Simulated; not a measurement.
# Geometry relaxation, with input and output: SiN2 (part 1 of 2)

The run: geometry relaxation of SiN2 (I-42d, 6 atoms in the cell). Method and program: DFT r2SCAN, scalar-relativistic, plane waves, PAW, spin-polarised.

The structure was made by swapping elements on the sites of another compound; it need not be a known phase. It belongs to a series of runs on one base structure; here: O -> N on all its sites, cell and atoms relaxed. Figures and captions count atoms from 1; the log counts them from 0 in places.

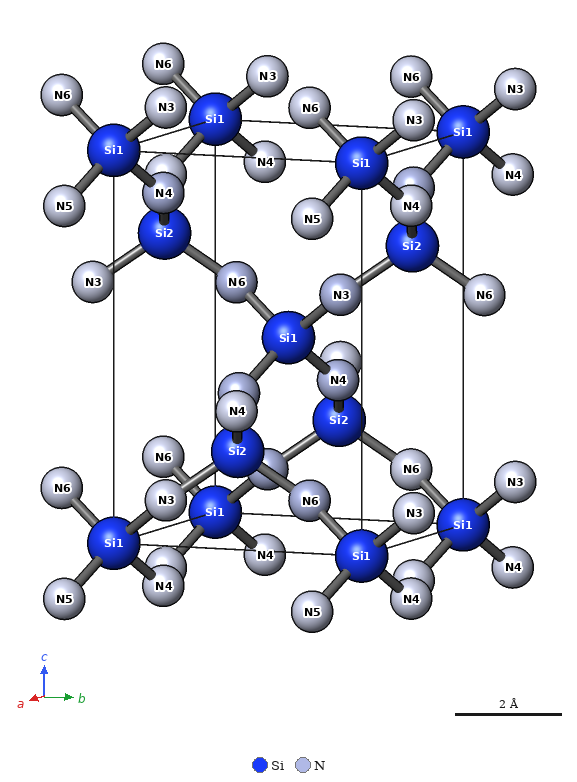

**Figure 1.** The starting structure (ball-and-stick view of the cell 2 times as large as that of the calculation, set on its symmetry axes, seen at an oblique angle; neighbours outside the cell are drawn fainter; atoms are numbered from 1 in the order of the input). An atom can appear more than once, as a periodic image. Near neighbours in the periodic cell (some may lie outside the picture): Si has 4 N at 1.65 Å; N has 2 Si at 1.65 Å.

**Input**
```yaml
crystal:
  lattice:
    - [-2.5364466499, 2.5364466499, 3.7506890335]
    - [2.5364466499, -2.5364466499, 3.7506890335]
    - [2.5364466499, 2.5364466499, -3.7506890335]
  atoms:
    - { symbol: Si, position: [0.0, 0.0, 0.0] }
    - { symbol: Si, position: [0.75, 0.25, 0.5] }
    - { symbol: "N", position: [0.375, 0.2224564639, 0.3474564639], spin: 0.74 }
    - { symbol: "N", position: [0.9724564639, 0.625, 0.8474564639], spin: 0.74 }
    - { symbol: "N", position: [0.7775435361, 0.125, 0.1525435361], spin: 0.74 }
    - { symbol: "N", position: [0.875, 0.0275435361, 0.6525435361], spin: 0.74 }
basis:
  ecutwfc: 500
kpoints:
  mp_grid: { grid: [6, 6, 6] }
hamiltonian:
  xc: r2scan
scf:
  occupations: { method: gaussian, width: 0.1 }
output:
  forces: true
  stress: true
  eigenvalues: true
  populations: true
magnetization:
  spin_polarized: true
relax:
  adjacent_minimum: "off"
  f_tol: 0.05
  max_steps: 60
  cell: { stress_tol: 0.5 }
```

Machine: 1 thread of Oxide Virtual Turin-like (Zen 5), 32 GiB of memory available, shared host.

Launched with:
```bash
dft run input.yaml --threads 1 --pin off --max-ram 2560MiB --backend cpu --events-out ev --progress --plain --runs-dir out
```

**Output**
```
Engine: dft, x86_64-unknown-linux-gnu
Pseudopotentials: kind: paw
Pseudopotential: Si, paw, valence charge 4, recommended cutoff 500 eV (meta_gga), Si.paw
Pseudopotential: N, paw, valence charge 5, recommended cutoff 500 eV (meta_gga), N.paw
Functional definition: r2SCAN
  parameter k0 = 0.174
  parameter k1 = 0.065
  parameter a1 = 4.9479
  exchange = r2scan_x(k0 = k0, k1 = k1, a1 = a1)
  correlation = r2scan_c
Crystal: 6 atoms, lattice volume = 96.521 Å³
Basis set: ecut = 500 eV, 2469 PW (Γ), exchange–correlation on 160×160×160 points (64 copies of the dense FFT grid, shifted against one another)
Bands: 22, of which v1, the nominal top of the filled ones, is band 14 counted from 1 (13 counted from 0)
Symmetry: 8 space group operations
Space group: I-42d (ITA 122), of the structure as read, at distance tolerance 4.6e-5 Å
Magnetic group: BNS 122.333 (UNI 993), of the structure as read, at distance tolerance 4.6e-5 Å
k-points: 30 of 216 (time reversal used)
Non-local potential: Si, projectors of the file, l = 0: 2, l = 1: 2, l = 2: 2
Non-local potential: N, projectors of the file, l = 0: 2, l = 1: 2, l = 2: 1
PAW form: soft (Blöchl's): semilocal exchange-correlation on the pseudo side does not see the compensation charge
PAW frozen core: Si, regenerated for the run's functional (the file was generated under x = pbe(κ = 0.804, μ = 0.2195149727645171), c = pbe(β = 0.06672455060314922))
PAW frozen core: N, regenerated for the run's functional (the file was generated under x = pbe(κ = 0.804, μ = 0.2195149727645171), c = pbe(β = 0.06672455060314922))
PAW one-centre angular grid: Si, 302 points (default); XC on 160 Gauss nodes
PAW one-centre angular grid: N, 302 points (default); XC on 160 Gauss nodes
Initial density: superposition of atomic densities (chi_scale 0.1, normalization cell, long waves kept (reshape's long-wave potential 0.00 eV rms))
Starting moments: Σ|m| = 2.96 μB on 4 of 6 sites
Initial wavefunctions: pseudopotential atomic-orbital guess
Functional: x = r2scan, c = r2scan; τ floored in thin density (d = 2e-4 eV/Å³)
SCF iter   1: F=—  HF=-2816.252800 eV  |F-HF|=—  |Δ(HF+E_count)|=         —  Δρ=5.41e-2 (↑4.84e-2 ↓5.41e-2)  dr2=8.15e0  dr2_τ=3.39e-1  dr2_m=1.91e-1  M=2.823 μB ∫|m|=2.865 μB  β_m=1.00  ethr=3.10e-3  ⟨swp⟩=7.1  Hψ=7997  notcnv=0
preconditioner: auto → Kerker (q_TF=auto, 2.220 Å⁻¹)  [metal: Δε(μ)=0.014 eV  Ē_g=15.164 eV  σ=0.100 eV  W_gap=0.08  n_scr=14 (ndim 8)  ℏωp=20.0 eV  f_vac=0.099  D(μ)=5.70/eV (n_scr^D=58)]
spin=Collinear: Kerker preconditioning applied to the charge; magnetization (m = ρ↑ − ρ↓) channel mixes plain (no charge-response kernel on spin).
SCF iter   2: F=—  HF=-2815.246062 eV  |F-HF|=—  |Δ(HF+E_count)|=    1.01e0  Δρ=3.76e-2 (↑3.76e-2 ↓3.13e-2)  dr2=3.78e0  dr2_τ=2.04e-2  dr2_m=7.90e-2  M=3.205 μB ∫|m|=3.274 μB  β_m=1.00  ethr=3.10e-3  ⟨swp⟩=2.6  Hψ=3084  notcnv=0  defer=127  κ⁻¹=1.0e0(r=1)
SCF iter   3: F=—  HF=-2814.468617 eV  |F-HF|=—  |Δ(HF+E_count)|=   7.77e-1  Δρ=1.41e-2 (↑1.24e-2 ↓1.41e-2)  dr2=3.89e-1  dr2_τ=1.90e-2  dr2_m=4.38e-2  M=3.671 μB ∫|m|=3.735 μB  β_m=1.00  ethr=3.10e-3  ⟨swp⟩=3.1  Hψ=2721  notcnv=0  defer=127  κ⁻¹=4.4e-3(r=2)
SCF iter   4: F=—  HF=-2814.597688 eV  |F-HF|=—  |Δ(HF+E_count)|=   1.29e-1  Δρ=6.94e-3 (↑6.94e-3 ↓6.02e-3)  dr2=8.45e-2  dr2_τ=2.97e-3  dr2_m=2.75e-2  M=4.000 μB ∫|m|=4.077 μB  β_m=1.00  ethr=1.39e-3  ⟨swp⟩=3.7  Hψ=2474  notcnv=0  defer=127  κ⁻¹=2.2e-4(r=3)
SCF iter   5: F=—  HF=-2814.639345 eV  |F-HF|=—  |Δ(HF+E_count)|=   4.17e-2  Δρ=5.61e-3 (↑5.61e-3 ↓4.87e-3)  dr2=4.23e-2  dr2_τ=7.65e-4  dr2_m=2.55e-3  M=4.000 μB ∫|m|=4.107 μB  β_m=1.00  ethr=3.02e-4  ⟨swp⟩=2.6  Hψ=2514  notcnv=0  defer=140  κ⁻¹=6.1e-5(r=4)
SCF iter   6: F=—  HF=-2814.672645 eV  |F-HF|=—  |Δ(HF+E_count)|=   3.33e-2  Δρ=2.28e-3 (↑2.28e-3 ↓2.08e-3)  dr2=8.59e-3  dr2_τ=1.47e-4  dr2_m=5.18e-4  M=4.000 μB ∫|m|=4.119 μB  β_m=1.20  ethr=1.51e-4  ⟨swp⟩=2.5  Hψ=2001  notcnv=0  defer=144
Mixer restart at iter 6: flushing history
spin-set hold released at iteration 6 (site moments contracting): the magnetisation degrees of freedom join the quasi-Newton model from the next iteration; the mixer history was flushed
SCF iter   7: F=—  HF=-2814.690599 eV  |F-HF|=—  |Δ(HF+E_count)|=   1.80e-2  Δρ=1.78e-3 (↑1.55e-3 ↓1.78e-3)  dr2=6.08e-3  dr2_τ=6.35e-5  dr2_m=8.47e-5  M=4.000 μB ∫|m|=4.128 μB  β_m=1.20  ethr=3.07e-5  ⟨swp⟩=1.8  Hψ=1501  notcnv=0  defer=144  κ⁻¹=1.0e0(r=1)
SCF iter   8: F=—  HF=-2814.714487 eV  |F-HF|=—  |Δ(HF+E_count)|=   2.39e-2  Δρ=9.25e-4 (↑8.78e-4 ↓9.25e-4)  dr2=2.42e-3  dr2_τ=1.42e-5  dr2_m=1.02e-5  M=4.000 μB ∫|m|=4.135 μB  β_m=1.20  ethr=2.17e-5  ⟨swp⟩=2.0  Hψ=2137  notcnv=0  defer=144  κ⁻¹=9.1e-2(r=2)
SCF iter   9: F=—  HF=-2814.716535 eV  |F-HF|=—  |Δ(HF+E_count)|=   2.05e-3  Δρ=4.31e-4 (↑4.31e-4 ↓3.58e-4)  dr2=5.72e-4  dr2_τ=2.66e-6  dr2_m=1.26e-5  M=4.000 μB ∫|m|=4.137 μB  β_m=1.20  ethr=8.66e-6  ⟨swp⟩=2.0  Hψ=2113  notcnv=0  defer=144  κ⁻¹=2.2e-2(r=3)
SCF iter  10: F=—  HF=-2814.717588 eV  |F-HF|=—  |Δ(HF+E_count)|=   1.05e-3  Δρ=2.47e-4 (↑2.13e-4 ↓2.47e-4)  dr2=2.29e-4  dr2_τ=1.76e-6  dr2_m=3.61e-6  M=4.000 μB ∫|m|=4.136 μB  β_m=1.20  ethr=2.04e-6  ⟨swp⟩=2.6  Hψ=1935  notcnv=0  defer=143  κ⁻¹=1.2e-2(r=4)
SCF iter  11: F=—  HF=-2814.718212 eV  |F-HF|=—  |Δ(HF+E_count)|=   6.24e-4  Δρ=1.69e-4 (↑1.69e-4 ↓1.56e-4)  dr2=1.11e-4  dr2_τ=6.63e-7  dr2_m=1.73e-6  M=4.000 μB ∫|m|=4.137 μB  β_m=1.20  ethr=8.16e-7  ⟨swp⟩=2.4  Hψ=1612  notcnv=0  defer=143  κ⁻¹=4.0e-3(r=5)
SCF iter  12: F=—  HF=-2814.718387 eV  |F-HF|=—  |Δ(HF+E_count)|=   1.75e-4  Δρ=6.91e-5 (↑6.91e-5 ↓5.99e-5)  dr2=2.46e-5  dr2_τ=1.09e-7  dr2_m=3.25e-7  M=4.000 μB ∫|m|=4.136 μB  β_m=1.20  ethr=3.98e-7  ⟨swp⟩=2.1  Hψ=1946  notcnv=0  defer=143  κ⁻¹=2.6e-3(r=6)
SCF iter  13: F=—  HF=-2814.718372 eV  |F-HF|=—  |Δ(HF+E_count)|=   1.55e-5  Δρ=4.40e-5 (↑4.40e-5 ↓3.64e-5)  dr2=3.87e-6  dr2_τ=6.28e-8  dr2_m=1.65e-7  M=4.000 μB ∫|m|=4.136 μB  β_m=1.20  ethr=8.78e-8  ⟨swp⟩=2.4  Hψ=2039  notcnv=0  defer=149  κ⁻¹=2.9e-4(r=7)
SCF iter  14: F=—  HF=-2814.718387 eV  |F-HF|=—  |Δ(HF+E_count)|=   1.54e-5  Δρ=2.27e-5 (↑2.27e-5 ↓2.06e-5)  dr2=1.13e-6  dr2_τ=1.97e-8  dr2_m=3.61e-8  M=4.000 μB ∫|m|=4.136 μB  β_m=1.20  ethr=1.38e-8  ⟨swp⟩=2.0  Hψ=1961  notcnv=0  defer=149  κ⁻¹=7.3e-5(r=8)
SCF iter  15: F=—  HF=-2814.718392 eV  |F-HF|=—  |Δ(HF+E_count)|=   5.22e-6  Δρ=1.21e-5 (↑1.19e-5 ↓1.21e-5)  dr2=4.07e-7  dr2_τ=3.59e-9  dr2_m=3.63e-9  M=4.000 μB ∫|m|=4.136 μB  β_m=1.20  ethr=4.04e-9  ⟨swp⟩=2.0  Hψ=1999  notcnv=0  defer=149  κ⁻¹=2.7e-5(r=8)
SCF iter  16: F=—  HF=-2814.718392 eV  |F-HF|=—  |Δ(HF+E_count)|=   1.24e-7  Δρ=5.53e-6 (↑4.12e-6 ↓5.53e-6)  dr2=4.74e-8  dr2_τ=6.20e-10  dr2_m=3.67e-9  M=4.000 μB ∫|m|=4.136 μB  β_m=1.20  ethr=3.57e-10  ⟨swp⟩=11.5  Hψ=8071  notcnv=0  κ⁻¹=2.2e-5(r=8)
SCF iter  17: F=-2814.718392 eV  HF=-2814.718392 eV  |F-HF|=2.70e-7  |Δ(HF+E_count)|=   1.34e-7  Δρ=2.97e-6 (↑2.49e-6 ↓2.97e-6)  dr2=1.15e-8  dr2_τ=2.86e-10  dr2_m=6.81e-10  M=4.000 μB ∫|m|=4.136 μB  ethr=1.69e-10  ⟨swp⟩=6.0  Hψ=5295  notcnv=0
SCF 1 converged in 17 iterations: F = -2814.718392 eV  dr2 = 1.15e-8
  greatest PAW one-centre occupation: 0.836 electrons in one spin orbital (limit 2), on the N atom at site 5 (counted from 0), in its partial waves of l = 0
relax step   1: F+E_penalty+E_count = -2814.71839249 eV  Δ(F+E_penalty+E_count) = +0.000e0 eV  max|allowed force component| = 6.619e-1 eV/Å  Δτ_max = 0.0000 Å  P = +11.837 GPa  Ω = 96.521 Å³  (17 SCF iters, dr2 threshold 1.00e-7 eV, accepted)
Crystal: 6 atoms, lattice volume = 100.904 Å³
Basis set: ecut = 500 eV, 2581 PW (Γ), exchange–correlation on 160×160×160 points (64 copies of the dense FFT grid, shifted against one another)
Initial density: handed on by an earlier stage of this run
Starting moments: Σ|m| = 2.96 μB on 4 of 6 sites; this step starts from the density that it was given
Initial wavefunctions: those handed on with the density
iter 1 solved again at ethr=1.78e-4 eV; its pass at ethr=3.10e-3 eV (dr2=4.97e-2 eV) is discarded
SCF iter   1: F=—  HF=-2814.892897 eV  |F-HF|=—  |Δ(HF+E_count)|=         —  Δρ=3.91e-3 (↑3.91e-3 ↓3.51e-3)  dr2=5.07e-2  dr2_τ=1.12e-2  dr2_m=1.53e-3  M=4.000 μB ∫|m|=4.160 μB  β_m=1.20  ethr=1.78e-4  ⟨swp⟩=1.0  Hψ=7889  notcnv=0
preconditioner: auto → none  [metal: Δε(μ)=0.010 eV  Ē_g=14.129 eV  σ=0.100 eV  W_gap=0.06  n_scr=14 (ndim 8)  ℏωp=19.6 eV  f_vac=0.215  D(μ)=2.81/eV (n_scr^D=14)]
SCF iter   2: F=—  HF=-2814.941784 eV  |F-HF|=—  |Δ(HF+E_count)|=   4.89e-2  Δρ=2.15e-3 (↑1.75e-3 ↓2.15e-3)  dr2=1.39e-2  dr2_τ=1.02e-4  dr2_m=8.23e-5  M=4.000 μB ∫|m|=4.150 μB  β_m=1.20  ethr=1.78e-4  ⟨swp⟩=3.1  Hψ=2645  notcnv=0  κ⁻¹=1.0e0(r=1)
SCF iter   3: F=—  HF=-2814.938836 eV  |F-HF|=—  |Δ(HF+E_count)|=   2.95e-3  Δρ=9.67e-4 (↑9.67e-4 ↓7.71e-4)  dr2=1.84e-3  dr2_τ=1.53e-5  dr2_m=1.94e-5  M=4.000 μB ∫|m|=4.149 μB  β_m=1.20  ethr=4.96e-5  ⟨swp⟩=2.5  Hψ=2084  notcnv=0  κ⁻¹=1.2e-1(r=2)
SCF iter   4: F=—  HF=-2814.938591 eV  |F-HF|=—  |Δ(HF+E_count)|=   2.45e-4  Δρ=4.32e-4 (↑4.22e-4 ↓4.32e-4)  dr2=3.03e-4  dr2_τ=3.99e-6  dr2_m=1.24e-6  M=4.000 μB ∫|m|=4.151 μB  β_m=1.20  ethr=6.57e-6  ⟨swp⟩=2.0  Hψ=2146  notcnv=0  κ⁻¹=7.6e-3(r=3)
SCF iter   5: F=—  HF=-2814.938621 eV  |F-HF|=—  |Δ(HF+E_count)|=   2.99e-5  Δρ=1.54e-4 (↑1.29e-4 ↓1.54e-4)  dr2=3.02e-5  dr2_τ=4.78e-7  dr2_m=1.75e-6  M=4.000 μB ∫|m|=4.151 μB  β_m=1.20  ethr=1.08e-6  ⟨swp⟩=2.1  Hψ=2123  notcnv=0  κ⁻¹=1.2e-3(r=4)
SCF iter   6: F=—  HF=-2814.938640 eV  |F-HF|=—  |Δ(HF+E_count)|=   1.95e-5  Δρ=6.29e-5 (↑5.54e-5 ↓6.29e-5)  dr2=6.90e-6  dr2_τ=8.08e-8  dr2_m=1.20e-7  M=4.000 μB ∫|m|=4.151 μB  β_m=1.20  ethr=1.08e-7  ⟨swp⟩=2.5  Hψ=2203  notcnv=0  κ⁻¹=2.1e-4(r=5)
SCF iter   7: F=—  HF=-2814.938645 eV  |F-HF|=—  |Δ(HF+E_count)|=   4.81e-6  Δρ=2.06e-5 (↑2.04e-5 ↓2.06e-5)  dr2=8.02e-7  dr2_τ=1.22e-8  dr2_m=1.75e-8  M=4.000 μB ∫|m|=4.151 μB  β_m=1.20  ethr=2.46e-8  ⟨swp⟩=2.0  Hψ=2155  notcnv=0  κ⁻¹=2.4e-5(r=6)
SCF iter   8: F=-2814.938645 eV  HF=-2814.938645 eV  |F-HF|=2.82e-8  |Δ(HF+E_count)|=   4.87e-7  Δρ=7.22e-6 (↑7.22e-6 ↓6.29e-6)  dr2=7.36e-8  dr2_τ=1.00e-9  dr2_m=1.35e-9  M=4.000 μB ∫|m|=4.151 μB  ethr=2.14e-9  ⟨swp⟩=6.1  Hψ=6095  notcnv=0
SCF 2 converged in 8 iterations: F = -2814.938645 eV  dr2 = 7.36e-8
  greatest PAW one-centre occupation: 0.833 electrons in one spin orbital (limit 2), on the N atom at site 5 (counted from 0), in its partial waves of l = 0
relax step   2: F+E_penalty+E_count = -2814.93864537 eV  Δ(F+E_penalty+E_count) = -2.203e-1 eV  max|allowed force component| = 2.317e-1 eV/Å  Δτ_max = 0.0120 Å  P = +5.634 GPa  Ω = 100.904 Å³  energy of the carried Pulay correction = -9.358e-4 eV  (8 SCF iters, dr2 threshold 6.00e-7 eV, accepted)
[... from here on the SCF iterations and repeated set-up lines of each step are left out, up to the last step ...]
SCF 3 converged in 8 iterations: F = -2815.035122 eV  dr2 = 1.23e-7
relax step   3: F+E_penalty+E_count = -2815.03512243 eV  Δ(F+E_penalty+E_count) = -9.648e-2 eV  max|allowed force component| = 1.350e-1 eV/Å  Δτ_max = 0.0237 Å  P = +0.068 GPa  Ω = 106.196 Å³  energy of the carried Pulay correction = -2.012e-3 eV  (8 SCF iters, dr2 threshold 6.00e-7 eV, accepted)
SCF 4 converged in 9 iterations: F = -2815.071769 eV  dr2 = 2.97e-7
relax step   4: F+E_penalty+E_count = -2815.07176942 eV  Δ(F+E_penalty+E_count) = -3.665e-2 eV  max|allowed force component| = 5.879e-2 eV/Å  Δτ_max = 0.0839 Å  P = +0.219 GPa  Ω = 109.737 Å³  energy of the carried Pulay correction = -2.702e-3 eV  (9 SCF iters, dr2 threshold 6.00e-7 eV, accepted)
SCF 5 converged in 10 iterations: F = -2815.090684 eV  dr2 = 1.12e-7
relax step   5: F+E_penalty+E_count = -2815.09068391 eV  Δ(F+E_penalty+E_count) = -1.891e-2 eV  max|allowed force component| = 7.222e-2 eV/Å  Δτ_max = 0.1079 Å  P = -0.913 GPa  Ω = 114.746 Å³  energy of the carried Pulay correction = -3.638e-3 eV  (10 SCF iters, dr2 threshold 2.16e-7 eV, accepted)
SCF 6 converged in 9 iterations: F = -2815.107782 eV  dr2 = 2.45e-7
relax step   6: F+E_penalty+E_count = -2815.10778170 eV  Δ(F+E_penalty+E_count) = -1.710e-2 eV  max|allowed force component| = 8.432e-3 eV/Å  Δτ_max = 0.1155 Å  P = +0.222 GPa  Ω = 116.725 Å³  energy of the carried Pulay correction = -3.996e-3 eV  (9 SCF iters, dr2 threshold 6.00e-7 eV, accepted)
SCF 7 converged in 12 iterations: F = -2815.080338 eV  dr2 = 3.92e-9
relax step   7: F+E_penalty+E_count = -2815.08033820 eV  Δ(F+E_penalty+E_count) = +2.744e-2 eV  max|allowed force component| = 7.821e-3 eV/Å  Δτ_max = 0.1621 Å  P = -3.170 GPa  Ω = 121.799 Å³  energy of the carried Pulay correction = -4.884e-3 eV  (12 SCF iters, rejected (line search))
SCF 8 converged in 12 iterations: F = -2815.110922 eV  dr2 = 2.07e-9
relax step   8: F+E_penalty+E_count = -2815.11092180 eV  Δ(F+E_penalty+E_count) = -3.140e-3 eV  max|allowed force component| = 8.940e-3 eV/Å  Δτ_max = 0.0329 Å  P = +0.178 GPa  Ω = 117.361 Å³  energy of the carried Pulay correction = -4.109e-3 eV  (12 SCF iters, accepted)
SCF 9 converged in 10 iterations: F = -2815.112177 eV  dr2 = 3.76e-9
relax step   9: F+E_penalty+E_count = -2815.11217744 eV  Δ(F+E_penalty+E_count) = -1.256e-3 eV  max|allowed force component| = 6.366e-3 eV/Å  Δτ_max = 0.0974 Å  P = -0.818 GPa  Ω = 119.243 Å³  energy of the carried Pulay correction = -4.442e-3 eV  (10 SCF iters, accepted)
SCF 10 converged in 9 iterations: F = -2815.114930 eV  dr2 = 3.50e-8
relax step  10: F+E_penalty+E_count = -2815.11492954 eV  Δ(F+E_penalty+E_count) = -2.752e-3 eV  max|allowed force component| = 1.267e-3 eV/Å  Δτ_max = 0.0129 Å  P = -0.026 GPa  Ω = 118.468 Å³  energy of the carried Pulay correction = -4.306e-3 eV  (9 SCF iters, dr2 threshold 6.00e-7 eV, accepted)
Basis set: ecut = 500 eV, 2991 PW (Γ), exchange–correlation on 180×180×180 points (64 copies of the dense FFT grid, shifted against one another)
Initial wavefunctions: pseudopotential atomic-orbital guess (no wavefunctions were taken with the density)
iter 1 solved again at ethr=2.04e-7 eV; its pass at ethr=3.10e-3 eV (dr2=5.71e-5 eV) is discarded
SCF iter   1: F=—  HF=-2815.123407 eV  |F-HF|=—  |Δ(HF+E_count)|=         —  Δρ=1.80e-4 (↑1.80e-4 ↓1.27e-4)  dr2=6.80e-6  dr2_τ=5.80e-6  dr2_m=3.31e-6  M=3.987 μB ∫|m|=4.155 μB  β_m=1.20  ethr=2.04e-7  ⟨swp⟩=3.4  Hψ=12114  notcnv=0
preconditioner: auto → none  [metal: Δε(μ)=0.067 eV  Ē_g=13.849 eV  σ=0.100 eV  W_gap=0.33  n_scr=14 (ndim 8)  ℏωp=18.1 eV  f_vac=0.289  D(μ)=4.23/eV (n_scr^D=26)]
SCF iter   2: F=—  HF=-2815.123674 eV  |F-HF|=—  |Δ(HF+E_count)|=   2.67e-4  Δρ=1.08e-4 (↑9.73e-5 ↓1.08e-4)  dr2=3.26e-6  dr2_τ=2.72e-6  dr2_m=7.84e-8  M=3.987 μB ∫|m|=4.155 μB  β_m=1.20  ethr=2.43e-8  ⟨swp⟩=2.0  Hψ=2170  notcnv=0  κ⁻¹=1.0e0(r=1)
SCF iter   3: F=—  HF=-2815.123772 eV  |F-HF|=—  |Δ(HF+E_count)|=   9.83e-5  Δρ=7.04e-5 (↑7.04e-5 ↓6.80e-5)  dr2=1.50e-6  dr2_τ=1.28e-6  dr2_m=8.94e-9  M=3.987 μB ∫|m|=4.155 μB  β_m=1.20  ethr=1.16e-8  ⟨swp⟩=2.3  Hψ=1834  notcnv=0  κ⁻¹=8.5e-2(r=2)
SCF iter   4: F=—  HF=-2815.123794 eV  |F-HF|=—  |Δ(HF+E_count)|=   2.21e-5  Δρ=8.98e-6 (↑7.12e-6 ↓8.98e-6)  dr2=5.74e-8  dr2_τ=1.48e-8  dr2_m=3.97e-9  M=3.987 μB ∫|m|=4.155 μB  β_m=1.20  ethr=5.36e-9  ⟨swp⟩=2.0  Hψ=2173  notcnv=0  κ⁻¹=1.3e-2(r=3)
SCF iter   5: F=—  HF=-2815.123795 eV  |F-HF|=—  |Δ(HF+E_count)|=   3.79e-7  Δρ=3.53e-6 (↑3.28e-6 ↓3.53e-6)  dr2=1.71e-8  dr2_τ=8.89e-10  dr2_m=1.33e-10  M=3.987 μB ∫|m|=4.155 μB  β_m=1.20  ethr=2.05e-10  ⟨swp⟩=2.5  Hψ=2234  notcnv=0  κ⁻¹=1.6e-3(r=4)
SCF iter   6: F=-2815.123795 eV  HF=-2815.123795 eV  |F-HF|=2.41e-9  |Δ(HF+E_count)|=   2.12e-8  Δρ=1.68e-6 (↑1.42e-6 ↓1.68e-6)  dr2=3.23e-9  dr2_τ=1.31e-10  dr2_m=8.07e-11  M=3.987 μB ∫|m|=4.155 μB  ethr=2.14e-11  ⟨swp⟩=5.8  Hψ=5361  notcnv=0
SCF 11 converged in 6 iterations: F = -2815.123795 eV  dr2 = 3.23e-9
  greatest PAW one-centre occupation: 0.828 electrons in one spin orbital (limit 2), on the N atom at site 5 (counted from 0), in its partial waves of l = 0
relax step  11: F+E_penalty+E_count = -2815.12379476 eV  Δ(F+E_penalty+E_count) = -8.865e-3 eV  max|allowed force component| = 1.208e-3 eV/Å  Δτ_max = 0.0000 Å  P = +0.091 GPa  Ω = 118.468 Å³  stress off target by 1.10e-1 GPa  SCF on the basis re-selected at this cell (its energy is not comparable with the rows above)  (6 SCF iters)
```

Cost: the r2SCAN cell relaxation behind this (6 atoms in its input) took 5.1 min (wall time) on one thread of virtual AMD Turin (Zen 5). The machine was shared, and the program was a development build.
